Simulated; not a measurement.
## Optical spectrum of InSe (model structure), level by level

Settings are changed, step by step, from a base run on InSe (model structure). The cell was made here by substitution or stacking, whether or not such a phase is known.

Main program and level: unnamed code; DFT, PBE, plane-wave PAW, default files, scalar-relativistic, independent-particle optical response without local fields.

### 1. The structure

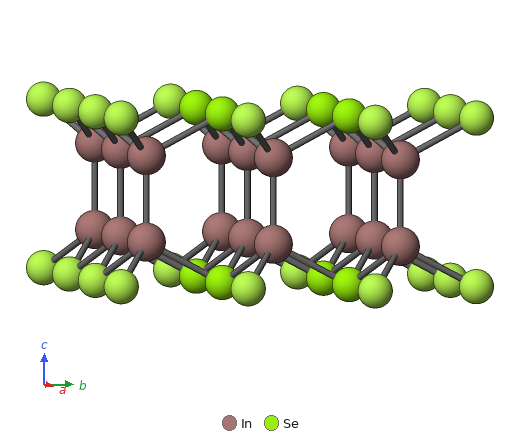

Start, viewed from the side, with the c axis up; indium brown, selenium green. 2×2×1 cells are drawn. Some periodic images of atoms are drawn too.

The cell holds 4 atoms: 2 In and 2 Se. Its edges and angles: a = 4.055 Å, b = 4.055 Å, c = 33.996 Å, α = 90.0°, β = 90.0°, γ = 60.0°. All Ga replaced by In in a single layer of GaSe. Vacuum lies along c. The height across the vacuum is the one that the program set for its solve, not the one typed.

### 2. Relaxation

Spectra hang on bond lengths, so the cell is first brought to its minimum.

This step: DFT, PBE, plane-wave PAW, default files, scalar-relativistic, relaxation.

input.yaml reads:

```yaml
crystal:
  lattice:
    - [4.0549047, 0.0, 0.0]
    - [2.02745236, 3.51165048, 0.0]
    - [0.0, 0.0, 20.74487116]
  atoms:
    - { symbol: In, position: [0.0, 0.0, 0.43689915] }
    - { symbol: In, position: [0.0, 0.0, 0.56304777] }
    - { symbol: Se, position: [0.66666667, 0.66666667, 0.62286881] }
    - { symbol: Se, position: [0.66666667, 0.66666667, 0.37713119] }
  periodic: [true, true, false]
kpoints:
  mp_grid: { grid: [8, 8, 1] }
scf:
  occupations: { method: fermi_dirac, width: 0.05 }
hamiltonian:
  xc: pbe
  pseudopotentials: { kind: paw }
output:
  forces: true
  stress: true
relax:
  f_tol: 0.02
  max_steps: 50
  cell: {}
```

On the command line:

```sh
$ dft run input.yaml --threads 4 --pin off --max-ram 8192MiB --backend cpu --events-out ev --progress --plain --runs-dir out
```

Numbers of over 12 decimals in the logs are rounded to 6 here.

What it wrote:

```text
[...]
cell:  # Å, volume = 490.8284 Å³
    - [4.083083, -5.8136241993304545e-9, 0]
    - [2.041542, 3.536054, 0]
    - [0, 0, 33.995591]
  atoms:
    - { symbol: In, position: [1.8777666152993363e-17, 1.7955818719827144e-17, 0.263555] }
    - { symbol: In, position: [1.8229767863315086e-17, 1.9051615296481306e-17, 0.346651] }
    - { symbol: Se, position: [0.666667, 0.666667, 0.384158] }
    - { symbol: Se, position: [0.666667, 0.666667, 0.226048] }
[key lines of the parts left out:]
SCF converged after 7 iterations
Free energy (F): -22135.939675 eV
Fermi energy:    -5.176444 eV
P = ½ c Tr σ = 0.0182 N/m
```

Wall time 14 s (4 threads of Intel Xeon Platinum 8488C (Sapphire Rapids), shared host); peak memory 0.9 GiB; 55 s of CPU time.

With the open boundary the program solves in a cell lengthened to 34.0 Å along the normal; volumes below are of that cell.

Relaxation path:

```csv
step,energy less that of the first step (eV),largest force component (eV/Å),volume (Å³)
1,0.0000,1.0381,484.08
2,-0.1296,0.3405,488.76
3,-0.1468,0.1353,489.60
4,-0.1490,0.0268,490.53
5,-0.1491,0.0029,490.83
6*,-0.1494,0.0028,490.83
```

Relaxation steps marked * repeat the geometry before them on a plane-wave basis chosen anew for their cell, so energy and pressure can jump there.

The run keeps the 12 symmetry operations that it works with, so distortions that break them were not tested.

```csv
cell as run,before,after,change
a (Å),4.055,4.083,+0.7 %
b (Å),4.055,4.083,+0.7 %
```

The atoms that moved most (Å, along periodic axes as changes of fractional coordinates times the final cell, across vacuum about the mean position):

```csv
atom,dx,dy,dz,length
Se3,0.000,0.000,0.139,0.139
Se4,0.000,0.000,-0.139,0.139
In1,0.000,0.000,-0.104,0.104
In2,0.000,0.000,0.104,0.104
```

The relaxed structure:

```cif
data_structure
_symmetry_space_group_name_H-M 'P 1'
_symmetry_Int_Tables_number 1
_cell_length_a 4.0831
_cell_length_b 4.0831
_cell_length_c 33.9956
_cell_angle_alpha 90.000
_cell_angle_beta 90.000
_cell_angle_gamma 60.000
_cell_volume 490.83
loop_
_atom_site_label
_atom_site_type_symbol
_atom_site_fract_x
_atom_site_fract_y
_atom_site_fract_z
_atom_site_occupancy
In1 In 0.00000 0.00000 0.26356 1
In2 In 0.00000 0.00000 0.34665 1
Se3 Se 0.66667 0.66667 0.38416 1
Se4 Se 0.66667 0.66667 0.22605 1
```

The relaxation ends with a largest force component of 0.0028 eV/Å.

### 3. Spectrum

With the density converged, the vertical transitions are summed over the zone.

This step: DFT, PBE, plane-wave PAW, default files, scalar-relativistic, independent-particle optical response without local fields.

input.yaml reads:

```yaml
crystal:
  lattice:
    - [4.0830832647, -5.8e-09, 0.0]
    - [2.0415416374, 3.5360538301, 0.0]
    - [0.0, 0.0, 20.38]
  atoms:
    - { symbol: In, position: [0.0, 0.0, 0.4306943564] }
    - { symbol: In, position: [0.0, 0.0, 0.5693056436] }
    - { symbol: Se, position: [0.6666666667, 0.6666666667, 0.6318699145] }
    - { symbol: Se, position: [0.6666666667, 0.6666666667, 0.3681300855] }
kpoints:
  mp_grid: { grid: [8, 8, 1] }
scf:
  occupations: { method: fixed }
hamiltonian:
  xc: pbe
  pseudopotentials: { kind: paw }
output:
  optics:
    e_range: [0, 15]
    de: 0.05
    sigma: 0.1
    nscf_kmesh: { grid: [15, 15, 1] }
    bands: { spectra_wanted_up_to: 15 }
```

What it wrote:

```text
[...]
Crystal: 4 atoms, lattice volume = 294.246 Å³
Basis set: ecut = 420 eV, 5733 PW (Γ)
Bands: 35, of which v1, the nominal top of the filled ones, is band 29 counted from 1 (28 counted from 0)
[...]
k-points: 10 of 64 (time reversal used)
[...]
SCF 1 converged in 10 iterations: F = -22135.939669 eV  dr2 = 4.36e-13
[...]
SCF converged after 10 iterations
Free energy (F): -22135.939669 eV
[...]
Fermi energy:    -0.958775 eV
[...]
(head of the table of spectra)
# eps_inf(xx yy zz) = 4.143770 4.143770 4.192327
# eps_inf_bands = all
# eps_inf_summed_bands(xx yy zz) = 4.097355 4.097355 4.145881
# eps_inf_completed(xx yy zz) = 4.143770 4.143770 4.192327
# k_sum = mesh_cells
# eps2_relative_error = 0.0011
# eps_inf_relative_error = 0.0039
# f_sum_n_eff(xx yy zz) = 23.689820 23.689820 23.659968 of n_electrons = 58.000000
# f_sum_n_eff_momentum_only(xx yy zz) = 19.230798 19.230798 19.181437
# n_bands = 91
# n_bands_set_by = photon_energy
# valid_up_to_ev = 20.714995
# evaluated_top_ev = 70.100000
# all_electron_strengths = true
# band_completion = completed
# lanczos_steps = 7
# wanted_up_to_ev = 15.000000
# change_inside_cells = 0.0007 (estimated)
```

Wall time 44 s (4 threads); peak memory 1.6 GiB; 2.7 min of CPU time.

This step gave:

| Item | Value |
| --- | --- |
| static polarisability along x | 5.099 Å |
| onset (0.5 % absorbance, or the direct gap if higher) | 1.857 eV |
| strongest absorbance peak | 4.193 eV |
| peak absorbance | 24.86 % |
| least direct gap on the mesh | 1.474 eV |
| bands summed | 91 |
| spectra valid up to | 20.71 eV |
| program's estimate of the k-sum error in Im epsilon | 0.11 % |
| electrons in the f-sum | 23.69 |

The absorbance of the free sheet, E ∥ x or y has structure finer than the step of the table below, so its rows give means over 0.5 eV, whole bins alone (the curve runs from 0 to 15 eV). Peaks (eV: height): 4.20: 24.8, 5.05: 16.6, 6.10: 21.5, 8.95: 9.60.

Table of absorbance of the free sheet, E ∥ x or y by photon energy; means over each step:

```csv
photon energy (eV),"absorbance of the free sheet, E ∥ x or y (%)"
1.5,0.00119
2.0,1.79
2.5,2.72
3.0,6.98
3.5,16.6
4.0,23.7
4.5,17.3
5.0,14.4
5.5,14.0
6.0,18.5
6.5,15.5
7.0,10.7
7.5,8.49
8.0,8.32
8.5,5.77
9.0,7.71
9.5,7.59
10.0,5.31
10.5,4.77
11.0,3.80
11.5,3.10
12.0,2.93
12.5,2.52
13.0,2.70
13.5,2.77
14.0,3.30
14.5,3.02
```

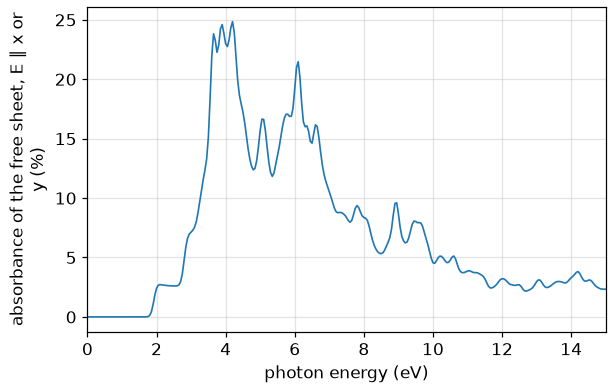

Absorbance of the free sheet, E ∥ x or y, plotted against photon energy.

### 4. Spin-orbit coupling

Does spin-orbit coupling matter here? It needs spinor wave functions, so it costs several times more.

This step: DFT, PBE, plane-wave PAW, default files, with spin-orbit coupling, independent-particle optical response without local fields.

input.yaml, as its differences from that of step 3:

```diff
@@ -16,3 +16,6 @@
   xc: pbe
-  pseudopotentials: { kind: paw }
+  pseudopotentials: { kind: paw_fr }
+magnetization:
+  noncollinear: true
+  spin_orbit: true
 output:
```

What it wrote:

```text
[...]
Crystal: 4 atoms, lattice volume = 294.246 Å³
Basis set: ecut = 420 eV, 5733 PW (Γ)
Bands: 70, of which v1, the nominal top of the filled ones, is band 58 counted from 1 (57 counted from 0)
[...]
k-points: 10 of 64 (time reversal used)
[...]
SCF 1 converged in 13 iterations: F = -22140.112809 eV  dr2 = 6.35e-13
[...]
SCF converged after 13 iterations
Magnetization: |M| = 0.0000 μB,  M = (+0.0000, +0.0000, +0.0000) μB
[...]
Free energy (F): -22140.112809 eV
[...]
Fermi energy:    -0.933893 eV
[...]
(head of the table of spectra)
# eps_inf(xx yy zz) = 4.164959 4.164959 4.187602
# eps_inf_bands = all
# eps_inf_summed_bands(xx yy zz) = 4.118253 4.118253 4.140895
# eps_inf_completed(xx yy zz) = 4.164959 4.164959 4.187602
# k_sum = mesh_cells
# eps2_relative_error = 0.0009
# eps_inf_relative_error = 0.0039
# f_sum_n_eff(xx yy zz) = 23.636885 23.636885 23.604181 of n_electrons = 58.000000
# f_sum_n_eff_momentum_only(xx yy zz) = 19.203759 19.203759 19.155138
# n_bands = 181
# n_bands_set_by = photon_energy
# valid_up_to_ev = 20.673448
# evaluated_top_ev = 70.650000
# all_electron_strengths = true
# band_completion = completed
# lanczos_steps = 7
# wanted_up_to_ev = 15.000000
# change_inside_cells = 0.0007 (estimated)
```

Elapsed: 6.2 min, on 4 threads; peak memory 3.7 GiB; 20 min of CPU time.

This step gave:

- static polarisability along x: 5.133 Å
- onset (0.5 % absorbance, or the direct gap if higher): 1.738 eV
- strongest absorbance peak: 4.130 eV
- peak absorbance: 24.44 %
- least direct gap on the mesh: 1.429 eV
- bands summed: 181
- spectra valid up to: 20.67 eV
- program's estimate of the k-sum error in Im epsilon: 0.09 %
- electrons in the f-sum: 23.64

The absorbance of the free sheet has structure finer than the step of the table below, so its rows give means over 1 eV, whole bins alone (the curve runs from 0 to 15 eV). Peaks (eV: height): base run 4.2: 24.8, 5.0: 16.6, 6.1: 21.5, 8.9: 9.60; spin-orbit coupling 4.2: 24.4, 5.0: 17.3, 6.0: 20.4, 8.9: 9.19.

The runs together. The absorbance of the free sheet by photon energy; means over each step:

```csv
photon energy (eV),base run (%),spin-orbit coupling (%)
1,0,0.0183
2,1.55,1.57
3,7.20,7.38
4,22.1,21.9
5,14.0,14.2
6,17.0,17.1
7,11.3,10.9
8,7.66,7.80
9,7.16,7.20
10,5.79,5.78
11,3.98,3.99
12,2.80,2.82
13,2.58,2.61
14,3.18,3.18
```

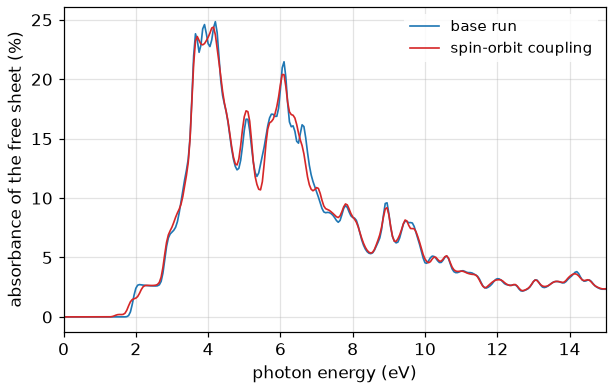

Absorbance of the free sheet against photon energy.

The static polarisability goes from 5.10 to 5.13 Å, the least direct gap goes from 1.47 to 1.43 eV, the onset goes from 1.86 to 1.74 eV and the strongest peak goes from 4.19 to 4.13 eV, at 8.6 times the base run's time.

### 5. Biaxial strain, x -2.0 %, y -2.0 %

How does the response follow a deformation of the cell?

This step: DFT, PBE, plane-wave PAW, default files, scalar-relativistic, independent-particle optical response without local fields.

input.yaml, the sections that differ from step 4:

```yaml
crystal:
  lattice:
    - [4.0014215994, -5.7e-09, 0.0]
    - [2.0007108047, 3.4653327535, 0.0]
    - [0.0, 0.0, 20.38]
  atoms:
    - { symbol: In, position: [0.0, 0.0, 0.4306943564] }
    - { symbol: In, position: [0.0, 0.0, 0.5693056436] }
    - { symbol: Se, position: [0.6666666667, 0.6666666667, 0.6318699145] }
    - { symbol: Se, position: [0.6666666667, 0.6666666667, 0.3681300855] }
hamiltonian:
  xc: pbe
  pseudopotentials: { kind: paw }
# kpoints, scf, output: as in step 4
# magnetization: removed
```

What it wrote:

```text
[...]
Crystal: 4 atoms, lattice volume = 282.594 Å³
Basis set: ecut = 420 eV, 5565 PW (Γ)
Bands: 35, of which v1, the nominal top of the filled ones, is band 29 counted from 1 (28 counted from 0)
[...]
k-points: 10 of 64 (time reversal used)
[...]
SCF 1 converged in 10 iterations: F = -22135.901917 eV  dr2 = 5.00e-13
[...]
SCF converged after 10 iterations
Free energy (F): -22135.901917 eV
[...]
Fermi energy:    -0.794691 eV
[...]
(head of the table of spectra)
# eps_inf(xx yy zz) = 4.104127 4.104127 4.098782
# eps_inf_bands = all
# eps_inf_summed_bands(xx yy zz) = 4.056140 4.056140 4.050771
# eps_inf_completed(xx yy zz) = 4.104127 4.104127 4.098782
# k_sum = mesh_cells
# eps2_relative_error = 0.0011
# eps_inf_relative_error = 0.0039
# f_sum_n_eff(xx yy zz) = 23.778801 23.778801 23.746722 of n_electrons = 58.000000
# f_sum_n_eff_momentum_only(xx yy zz) = 19.219707 19.219707 19.175765
# n_bands = 89
# n_bands_set_by = photon_energy
# valid_up_to_ev = 20.641987
# evaluated_top_ev = 70.250000
# all_electron_strengths = true
# band_completion = completed
# lanczos_steps = 7
# wanted_up_to_ev = 15.000000
# change_inside_cells = 0.0008 (estimated)
```

Run time: 40 s. Hardware: 4 threads; peak memory 1.5 GiB; 2.5 min of CPU time.

Read-outs, printed or worked out from the files:

| Property | Result |
| --- | --- |
| static polarisability along x | 5.034 Å |
| onset (0.5 % absorbance, or the direct gap if higher) | 1.995 eV |
| strongest absorbance peak | 3.917 eV |
| peak absorbance | 26.67 % |
| least direct gap on the mesh | 1.721 eV |
| bands summed | 89 |
| spectra valid up to | 20.64 eV |
| program's estimate of the k-sum error in Im epsilon | 0.11 % |
| electrons in the f-sum | 23.78 |

The atoms keep their fractional positions in the strained cell; they aren't relaxed.

The absorbance of the free sheet has structure finer than the step of the table below, so its rows give means over 0.5 eV, whole bins alone (the curve runs from 0 to 15 eV). Peaks (eV: height): base run 4.20: 24.8, 5.05: 16.6, 6.10: 21.5, 8.95: 9.60; biaxial strain, x -2.0 %, y -2.0 % 3.90: 26.6, 6.15: 22.4, 9.10: 9.32.

The runs together. Absorbance of the free sheet against photon energy; means over each step:

```csv
photon energy (eV),base run (%),"biaxial strain, x -2.0 %, y -2.0 % (%)"
1.5,0.00119,0
2.0,1.79,1.03
2.5,2.72,2.58
3.0,6.98,6.35
3.5,16.6,13.8
4.0,23.7,23.0
4.5,17.3,21.4
5.0,14.4,13.9
5.5,14.0,15.8
6.0,18.5,19.2
6.5,15.5,16.8
7.0,10.7,12.6
7.5,8.49,8.59
8.0,8.32,9.25
8.5,5.77,5.98
9.0,7.71,8.07
9.5,7.59,7.43
10.0,5.31,6.23
10.5,4.77,5.22
11.0,3.80,4.09
11.5,3.10,3.55
12.0,2.93,2.88
12.5,2.52,2.75
13.0,2.70,2.48
13.5,2.77,2.65
14.0,3.30,3.03
14.5,3.02,3.10
```

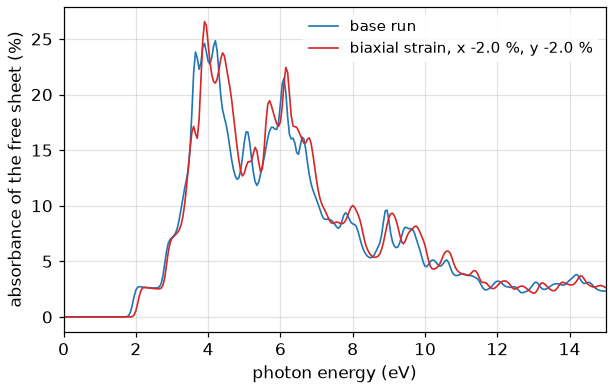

Absorbance of the free sheet against photon energy.

The static polarisability goes from 5.10 to 5.03 Å, the least direct gap goes from 1.47 to 1.72 eV, the onset goes from 1.86 to 2.00 eV and the strongest peak goes from 4.19 to 3.92 eV, at about the same cost.

### 6. A changed input

In this try the input is made faulty on purpose, to show what that does.

input.yaml, as its differences from that of step 5:

```diff
@@ -2,4 +2,4 @@
   lattice:
-    - [4.0014215994, -5.7e-09, 0.0]
-    - [2.0007108047, 3.4653327535, 0.0]
+    - [4.0830832647, -5.8e-09, 0.0]
+    - [2.0415416374, 3.5360538301, 0.0]
     - [0.0, 0.0, 20.38]
@@ -14,2 +14,3 @@
   occupations: { method: fixed }
+  max_iter: 60
 hamiltonian:
@@ -24 +25,2 @@
     bands: { spectra_wanted_up_to: 15 }
+    scheme: cold
```

What it wrote:

```text
Error: YAML parse error: error: line 26 column 13: output.optics.scheme: cold is refused: its kernel is skewed, so a line and its antiresonant partner do not cancel as a pair of levels closes, which can overweight such pairs tenfold and more. Type one of fermi_dirac, gaussian, methfessel_paxton (the default is gaussian). cold is still served as scf.occupations.method
  --> <input>:26:13
   |
24 |     nscf_kmesh: { grid: [15, 15, 1] }
25 |     bands: { spectra_wanted_up_to: 15 }
26 |     scheme: cold
```

Wall time 0.02 s (4 threads); peak memory 0.032 GiB.

The run ended with an error.

The fault put into the input: cold smearing asked as the line shape (output.optics.scheme = "cold").

The cure is to go back to the base run's input.

### 7. Functional LDA

The cell stays as it is, so only the potential changes with the functional.

This step: DFT, LDA, plane-wave PAW, default files, scalar-relativistic, independent-particle optical response without local fields.

input.yaml, as its differences from that of step 6:

```diff
@@ -14,5 +14,4 @@
   occupations: { method: fixed }
-  max_iter: 60
 hamiltonian:
-  xc: pbe
+  xc: lda
   pseudopotentials: { kind: paw }
@@ -25,2 +24 @@
     bands: { spectra_wanted_up_to: 15 }
-    scheme: cold
```

What it wrote:

```text
[...]
Crystal: 4 atoms, lattice volume = 294.246 Å³
Basis set: ecut = 420 eV, 5733 PW (Γ)
Bands: 35, of which v1, the nominal top of the filled ones, is band 29 counted from 1 (28 counted from 0)
[...]
k-points: 10 of 64 (time reversal used)
[...]
SCF 1 converged in 10 iterations: F = -21682.491498 eV  dr2 = 7.33e-13
[...]
SCF converged after 10 iterations
Free energy (F): -21682.491498 eV
[...]
Fermi energy:    -1.216129 eV
[...]
(head of the table of spectra)
# eps_inf(xx yy zz) = 4.360144 4.360144 4.379165
# eps_inf_bands = all
# eps_inf_summed_bands(xx yy zz) = 4.313626 4.313626 4.332641
# eps_inf_completed(xx yy zz) = 4.360144 4.360144 4.379165
# k_sum = mesh_cells
# eps2_relative_error = 0.0011
# eps_inf_relative_error = 0.0039
# f_sum_n_eff(xx yy zz) = 23.800177 23.800177 23.771540 of n_electrons = 58.000000
# f_sum_n_eff_momentum_only(xx yy zz) = 19.275932 19.275932 19.227615
# n_bands = 91
# n_bands_set_by = photon_energy
# valid_up_to_ev = 20.859366
# evaluated_top_ev = 70.450000
# all_electron_strengths = true
# band_completion = completed
# lanczos_steps = 7
# wanted_up_to_ev = 15.000000
# change_inside_cells = 0.0008 (estimated)
```

Elapsed: 43 s, on 4 threads; peak memory 1.6 GiB.

Read-outs, printed or worked out from the files:

| Property | Result |
| --- | --- |
| static polarisability along x | 5.449 Å |
| onset (0.5 % absorbance, or the direct gap if higher) | 1.679 eV |
| strongest absorbance peak | 4.048 eV |
| peak absorbance | 25.20 % |
| least direct gap on the mesh | 1.322 eV |
| bands summed | 91 |
| spectra valid up to | 20.86 eV |
| electrons in the f-sum | 23.80 |

The absorbance of the free sheet has structure finer than the step of the table below, so its rows give means over 0.5 eV, whole bins alone (the curve runs from 0 to 15 eV). Peaks (eV: height): base run 4.20: 24.8, 5.05: 16.6, 6.10: 21.5, 8.95: 9.60; functional LDA 4.05: 25.2, 5.00: 17.0, 6.00: 21.3, 8.90: 8.78.

The runs together. Absorbance of the free sheet against photon energy; means over each step:

```csv
photon energy (eV),base run (%),functional LDA (%)
1.0,0,0
1.5,0.00119,0.171
2.0,1.79,2.54
2.5,2.72,3.12
3.0,6.98,8.33
3.5,16.6,19.8
4.0,23.7,23.4
4.5,17.3,14.7
5.0,14.4,14.4
5.5,14.0,15.4
6.0,18.5,18.4
6.5,15.5,14.3
7.0,10.7,9.58
7.5,8.49,8.28
8.0,8.32,7.74
8.5,5.77,6.09
9.0,7.71,7.22
9.5,7.59,7.43
10.0,5.31,5.09
10.5,4.77,4.58
11.0,3.80,3.49
11.5,3.10,3.07
12.0,2.93,2.78
12.5,2.52,2.42
13.0,2.70,2.55
13.5,2.77,2.72
14.0,3.30,3.39
14.5,3.02,2.80
```

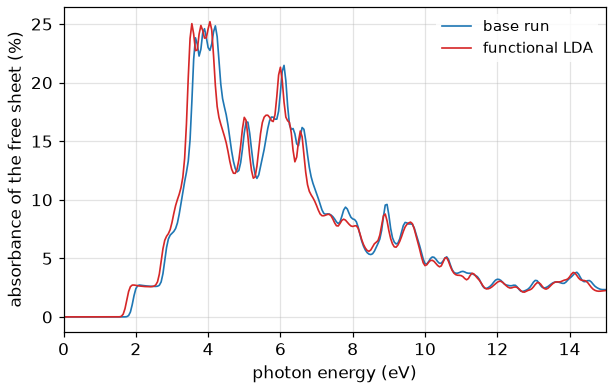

Absorbance of the free sheet, plotted against photon energy.

The static polarisability goes from 5.10 to 5.45 Å, the least direct gap goes from 1.47 to 1.32 eV, the onset goes from 1.86 to 1.68 eV and the strongest peak goes from 4.19 to 4.05 eV, at about the same cost.

(Part 1 of 2 ends here.)

[Logs are printed without paths, hosts, clocks, repeated set-up lines and the standing remarks that a program may print on its own settings, such as how far it seeks lower states.]

[Hosts, paths, dates, database ids (printed as entryN), source tags and the programs' standing remarks are cut or masked in the printed files.]
